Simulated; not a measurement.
# Moving the knobs of a GW run on Sr2TaGaO6 (I4/m)

Aim: change settings of a G0W0 run on Sr2TaGaO6 (I4/m) and see what moves.

Calculated with an electronic-structure code; G0W0 on r2SCAN, plane waves, PAW; PAW set soft_1.

## 1. The structure

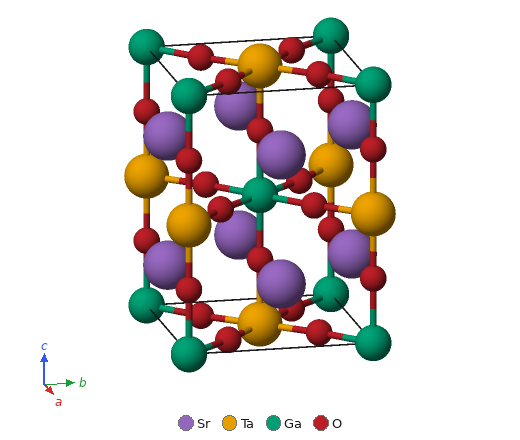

The cell as given, slightly off an axis (strontium purple, tantalum orange, gallium teal, oxygen red). This picture shows the conventional cell, with its axes. Some periodic images of atoms are drawn too.

The cell and positions come from the Crystallography Open Database and are kept as given unless a step says otherwise. Spin-orbit coupling is left out unless a step names it.

## 2. The base run: 4×4×4 mesh, 262 empty bands, screening to 96 eV, PAW set soft_1 files

Now the one-shot GW correction: screening in the RPA, then the self-energy of the levels asked for. This step takes PAW set soft_1 files.

The input, input.yaml:

```yaml
crystal:
  lattice:
    - [-2.787695, 2.787695, 3.94745]
    - [2.787695, -2.787695, 3.94745]
    - [2.787695, 2.787695, -3.94745]
  atoms:
    - { symbol: Sr, position: [0.75, 0.25, 0.5] }
    - { symbol: Sr, position: [0.25, 0.75, 0.5] }
    - { symbol: Ta, position: [0.5, 0.5, 0.0] }
    - { symbol: Ga, position: [0.0, 0.0, 0.0] }
    - { symbol: O, position: [0.2499, 0.2499, 0.0] }
    - { symbol: O, position: [0.7501, 0.7501, 0.0] }
    - { symbol: O, position: [0.2327, 0.2671, 0.4998] }
    - { symbol: O, position: [0.2671, 0.7673, 0.0344] }
    - { symbol: O, position: [0.7673, 0.7329, 0.5002] }
    - { symbol: O, position: [0.7329, 0.2327, 0.9656] }
kpoints:
  mp_grid: { grid: [4, 4, 4] }
hamiltonian:
  xc: r2scan
  pseudopotentials: { kind: paw, paw: { folder: soft_1 } }
scf:
  occupations: { method: fixed }
gw:
  n_empty_bands: 262
  ecut_chi: 96
  qp_bands: [v3, c3]
  qp_kpoints: band_edges
  screening: { model: contour_deformation }
```

The run is started by

```sh
$ dft run input.yaml --threads 2 --pin off --max-ram 92160MiB --backend cuda --events-out ev --progress --plain --runs-dir out --devices 1 --max-vram 13GiB
```

Numbers of over 12 decimals in the logs are rounded to 6 here.

Log:

```text
GPUs: using 1 of 1 available (devices: 1).
Engine: dft, x86_64-unknown-linux-gnu
Pseudopotentials: kind: paw
Pseudopotential: Sr, paw, valence charge 10, recommended cutoff 500 eV (meta_gga), soft_1/Sr.paw
Pseudopotential: Ta, paw, valence charge 13, recommended cutoff 500 eV (meta_gga), soft_1/Ta.paw
Pseudopotential: Ga, paw, valence charge 13, recommended cutoff 500 eV (meta_gga), soft_1/Ga.paw
Pseudopotential: O, paw, valence charge 6, recommended cutoff 500 eV (meta_gga), soft_1/O.paw
Functional definition: r2SCAN
  parameter k0 = 0.174
  parameter k1 = 0.065
  parameter a1 = 4.9479
  exchange = r2scan_x(k0 = k0, k1 = k1, a1 = a1)
  correlation = r2scan_c
device memory: the entry about to start is reckoned to put 2.5 GiB on a device that reports 43.7 GiB free (of which the cap on the GPU budget leaves the run 13.0 GiB)
GPU FFT provider: cuFFT
GPU libraries: cuBLAS 13.8.2, cuFFT 12.4.0, cuSOLVER 12.3.4
Crystal: 10 atoms, lattice volume = 122.706 Å³
Basis set: ecut = 500 eV, 3119 PW (Γ), exchange–correlation on 180×180×180 points (64 copies of the dense FFT grid, shifted against one another)
Bands: 51, of which v1, the nominal top of the filled ones, is band 41 counted from 1 (40 counted from 0)
Symmetry: 8 space group operations
Space group: I4/m (ITA 87), of the structure as read, at distance tolerance 5.0e-5 Å
k-points: 14 of 64
Non-local potential: Sr, projectors of the file, l = 0: 3, l = 1: 2, l = 2: 2
Non-local potential: Ta, projectors of the file, l = 0: 3, l = 1: 2, l = 2: 2, l = 3: 1
Non-local potential: Ga, projectors of the file, l = 0: 2, l = 1: 2, l = 2: 3, l = 3: 1
Non-local potential: O, projectors of the file, l = 0: 2, l = 1: 2, l = 2: 1
PAW form: soft (Blöchl's): semilocal exchange-correlation on the pseudo side does not see the compensation charge
PAW frozen core: Sr, regenerated for the run's functional (the file was generated under x = pbe(κ = 0.804, μ = 0.219515), c = pbe(β = 0.066725))
PAW frozen core: Ta, regenerated for the run's functional (the file was generated under x = pbe(κ = 0.804, μ = 0.219515), c = pbe(β = 0.066725))
PAW frozen core: Ga, regenerated for the run's functional (the file was generated under x = pbe(κ = 0.804, μ = 0.219515), c = pbe(β = 0.066725))
PAW frozen core: O, regenerated for the run's functional (the file was generated under x = pbe(κ = 0.804, μ = 0.219515), c = pbe(β = 0.066725))
PAW one-centre angular grid: Sr, 302 points (default); XC on 160 Gauss nodes
PAW one-centre angular grid: Ta, 590 points (default); XC on 160 Gauss nodes
PAW one-centre angular grid: Ga, 590 points (default); XC on 160 Gauss nodes
PAW one-centre angular grid: O, 302 points (default); XC on 160 Gauss nodes
[...]
NSCF: frozen V_eff on 1 k-points
SCF converged after 9 iterations
Free energy (F): -24272.170616 eV
Harris-Foulkes:  -24272.170616 eV  (|F-HF|=6.30e-9)
Internal energy: -24272.170616 eV  (E = F + TS)
E sigma→0 (E₀):  -24272.170616 eV
Fermi energy:    9.653866 eV
--- Per-component energies (eV) ---
  E_band       = -299.514451
  E_kinetic    = 1994.203248
  E_local      = -5132.373009  (includes V_loc(G=0)·N_el)
  E_nonlocal   = 683.925208
  E_hartree    = 2132.146303
  E_xc         = -1122.668240
  E_vxc        = -1276.009748  (∫ρ·V_xc dr)
  E_paw        = -16765.291095  (= ΣΔE_a)
  E_vpaw       = -906.401558  (= ΣTr[D̂ρ^β])
  E_aug_tail   = 0.001812  (compensation charges beyond the density's cutoff)
  E_vtau       = 72.852756  (kinetic-family band-sum trace: ∫τ·v_τ [+ j·A + Jᵃ·Aᵃ] dr)
  E_ewald      = -6060.221522
  E_core_change = -1.893322  (= ΣΔE_core)
  E_smearing   = -0.000000  (= −TS)
  E_closure    = 0.000000  (closes the sum)
  Σ components = -24272.170616   (vs F -24272.170616, Δ=0.00e0)
--- Band table (eV; the first three rows and the last of 14) ---
  k-point 0: bands = [... 37 lower, 9.0755, 9.5762, 9.6539, 9.6539, 14.2228, 14.2228, 14.2507, 15.6782, ... 6 higher]
  k-point 1: bands = [... 37 lower, 8.7698, 9.1022, 9.1144, 9.6252, 14.3020, 14.7875, 14.8027, 16.4690, ... 6 higher]
  k-point 2: bands = [... 37 lower, 8.2142, 8.6903, 8.6937, 9.5917, 14.3948, 15.0896, 15.3724, 15.8450, ... 6 higher]
  k-point 13: bands = [... 37 lower, 8.1344, 8.7274, 8.7274, 9.5658, 14.4073, 15.3806, 15.3806, 15.5896, ... 6 higher]
--- G₀W₀: contour deformation, 6 samples at zero and on the imaginary axis and 1 off it, 64 q-points, 262 empty bands' worth ---
  eigenvalues of the whole cell's RPA ε∞ on this k-mesh (on a slab, of 1 + 4πα/V) = 3.9087, 3.9087, 3.9228; static W/v taken at q = 0 is 0.255530
  bands read: the sum over 303 bands ends inside a degenerate multiplet in 2 slots, whose members it reads at an even weight; the widest, k=9: bands 303 to 304 (counted from 1) at 1/2 each
  gw.qp_kpoints: band_edges: 14 of 14 stored k-points solved, in 1 pass; an edge of the gap read off the rows below is read off those points alone
    ik  band        ε_KS         Σx   Σc(E_QP)       V_xc       Z   E_QP_lin       E_QP  E_QP is
     0    39      9.5762   -26.0455     4.5673   -21.2210  0.7738     9.3182     9.3189  root
     0    40      9.6539   -26.2062     4.5826   -21.3844  0.7738     9.4140     9.4146  root
     0    41      9.6539   -26.2062     4.5826   -21.3844  0.7738     9.4140     9.4146  root
     0    42     14.2228   -13.2300    -4.2781   -18.6440  0.8182    15.3699    15.3586  root
     0    43     14.2228   -13.2300    -4.2781   -18.6440  0.8182    15.3699    15.3586  root
     0    44     14.2507   -13.2719    -4.2914   -18.7023  0.8177    15.4010    15.3895  root
     1    39      9.1022   -25.7918     4.5747   -20.9034  0.7731     8.7874     8.7886  root
     1    40      9.1144   -25.8297     4.5757   -20.9406  0.7731     8.7999     8.8010  root
[...]
13    41      9.5658   -26.0656     4.5680   -21.2391  0.7737     9.3066     9.3073  root
    13    42     14.4073   -13.4338    -4.5405   -19.1319  0.8149    15.5778    15.5650  root
    13    43     15.3806   -15.4790    -4.4608   -21.3446  0.7953    16.8078    16.7853  root
    13    44     15.3806   -15.4790    -4.4608   -21.3446  0.7953    16.8078    16.7853  root
```

Run time: 27 s. Hardware: 1 × NVIDIA H100 80GB HBM3 (shared by 6 runs) with 2 threads of AMD EPYC 7R13 (Zen 3), shared host; peak memory 1.7 GiB.

In the SCF lines HF is the Harris–Foulkes energy and dr2 the Hartree energy of the density residual, in eV; the loop may stop once dr2 is under the threshold and the program's other checks hold. Hψ counts applications of the Hamiltonian.

This step gave:

```yaml
bands_summed: 303
rpa_eps_infinity_on_this_mesh_eigenvalues: 3.909, 3.909, 3.923
plane_waves_in_the_screening_matrix: 259
q_points_in_the_mesh: 64
g0w0_gap_on_the_mesh: 5.944 eV
k_of_the_valence_top: 0, 0, 0
k_of_the_conduction_bottom: 0, 0, 0
starting_gap_on_the_mesh: 4.569 eV
z_at_the_valence_top: 0.7738
z_at_the_conduction_bottom: 0.8182
least_direct_g0w0_gap_on_the_computed_points: 5.944 eV
```

The gap on the mesh goes from 4.57 eV to 5.94 eV, a correction of +1.38 eV. Between the two edge states, bare exchange in place of the xc potential would open the gap by 10.24 eV, and correlation takes back 8.86 eV.

## 3. Variant: guard bands

Edit input.yaml of step 2 so:

```diff
@@ -24,4 +24,4 @@
 gw:
-  n_empty_bands: 262
-  ecut_chi: 96
+  n_empty_bands: 199
+  ecut_chi: 80
   qp_bands: [v3, c3]
@@ -29 +29,2 @@
   screening: { model: contour_deformation }
+  n_guard_bands: 2
```

Log:

```text
GPUs: using 1 of 1 available (devices: 1).
[...]
GPU FFT provider: cuFFT
GPU libraries: cuBLAS 13.8.2, cuFFT 12.4.0, cuSOLVER 12.3.4
Crystal: 10 atoms, lattice volume = 122.706 Å³
Basis set: ecut = 500 eV, 3119 PW (Γ), exchange–correlation on 180×180×180 points (64 copies of the dense FFT grid, shifted against one another)
Bands: 51, of which v1, the nominal top of the filled ones, is band 41 counted from 1 (40 counted from 0)
[... 1 set-up line as in the run before ...]
[...]
k-points: 14 of 64
[...]
GPU buffer pool allocated for 91125 grid points (all kernels)
[...]
SCF iter   1: F=—  HF=-24271.971265 eV  |F-HF|=—  |Δ(HF+E_count)|=         —  Δρ=7.09e-2  dr2=3.99e0  dr2_τ=5.44e-1  ethr=3.10e-3  ⟨swp⟩=5.6  Hψ=2735  notcnv=0  defer=98
[...]
SCF iter   9: F=-24272.170616 eV  HF=-24272.170616 eV  |F-HF|=6.30e-9  |Δ(HF+E_count)|=   2.08e-7  Δρ=6.26e-6  dr2=3.13e-8  dr2_τ=5.28e-9  ethr=1.22e-10  ⟨swp⟩=15.7  Hψ=3806  notcnv=0
SCF 1 converged in 9 iterations: F = -24272.170616 eV  dr2 = 3.13e-8
[...]
NSCF: frozen V_eff on 14 k-points
[...]
G₀W₀ screening: q 1/14
[... further progress lines ...]
[...]
SCF converged after 9 iterations
Free energy (F): -24272.170616 eV
[...]
Internal energy: -24272.170616 eV  (E = F + TS)
E sigma→0 (E₀):  -24272.170616 eV
Fermi energy:    9.653866 eV
[...]
--- Band table (eV; the first three rows and the last of 14) ---
  k-point 0: bands = [... 37 lower, 9.0755, 9.5762, 9.6539, 9.6539, 14.2228, 14.2228, 14.2507, 15.6782, ... 6 higher]
  k-point 1: bands = [... 37 lower, 8.7698, 9.1022, 9.1144, 9.6252, 14.3020, 14.7875, 14.8027, 16.4690, ... 6 higher]
  k-point 2: bands = [... 37 lower, 8.2142, 8.6903, 8.6937, 9.5917, 14.3948, 15.0896, 15.3724, 15.8450, ... 6 higher]
  k-point 13: bands = [... 37 lower, 8.1344, 8.7274, 8.7274, 9.5658, 14.4073, 15.3806, 15.3806, 15.5896, ... 6 higher]
[...]
0    39      9.5762   -26.0455     4.6525   -21.2210  0.7757     9.4039     9.4042  root
     0    40      9.6539   -26.2062     4.6687   -21.3844  0.7756     9.5005     9.5009  root
     0    41      9.6539   -26.2062     4.6687   -21.3844  0.7756     9.5005     9.5009  root
     0    42     14.2228   -13.2300    -4.1861   -18.6440  0.8195    15.4639    15.4506  root
     0    43     14.2228   -13.2300    -4.1861   -18.6440  0.8195    15.4639    15.4506  root
     0    44     14.2507   -13.2719    -4.1983   -18.7023  0.8191    15.4961    15.4827  root
     1    39      9.1022   -25.7918     4.6585   -20.9034  0.7747     8.8718     8.8724  root
     1    40      9.1144   -25.8297     4.6593   -20.9406  0.7748     8.8841     8.8847  root
[...]
13    41      9.5658   -26.0656     4.6529   -21.2391  0.7756     9.3919     9.3922  root
    13    42     14.4073   -13.4338    -4.4453   -19.1319  0.8162    15.6752    15.6601  root
    13    43     15.3806   -15.4790    -4.3534   -21.3446  0.7972    16.9191    16.8927  root
    13    44     15.3806   -15.4790    -4.3534   -21.3446  0.7972    16.9191    16.8927  root
```

Run time: 21 s. Hardware: 1 × NVIDIA H100 80GB HBM3 (shared by 6 runs) with 2 threads; peak memory 1.6 GiB.

The G0W0 gap on the mesh is 5.950 eV.

Against the base:

```csv
setting,base,variant
empty bands,262,199
screening cutoff (eV),96,80
n guard bands,-,2
```

```csv
quantity,variant,base
starting gap on the mesh,4.569,4.569
G0W0 gap on the mesh,5.950,5.944
least direct G0W0 gap on the computed points,5.950,5.944
Z at the valence top,0.776,0.774
Z at the conduction bottom,0.820,0.818
```

## 4. Results

```
base        : 5.94 eV, 27 s
guard bands : 5.95 eV, 21 s
```

Guard bands: the gap moves by +0.01 eV. The variant differs from the base in empty bands, screening cutoff and n guard bands together, so the change can't be laid to one of them. All runs here use a coarse mesh and modest cutoffs; they test settings and are not final values. The many-body steps are scalar-relativistic: spin-orbit coupling is not in them.

[Paths, hosts, dates, memory and timing lines, banners, echoed tables and standing remarks are left out of the program output.]

[Logs are printed without paths, hosts, clocks, repeated set-up lines and the standing remarks that a program may print on its own settings, such as how far it seeks lower states.]

[Runs of the session that timed out or met a known fault of the program may be left out.]

[Cells called generated may have been cut or substituted from an entry of the Crystallography Open Database or the Materials Project.]

[Hosts, paths, dates, database ids (printed as entryN), source tags and the programs' standing remarks are cut or masked in the printed files.]
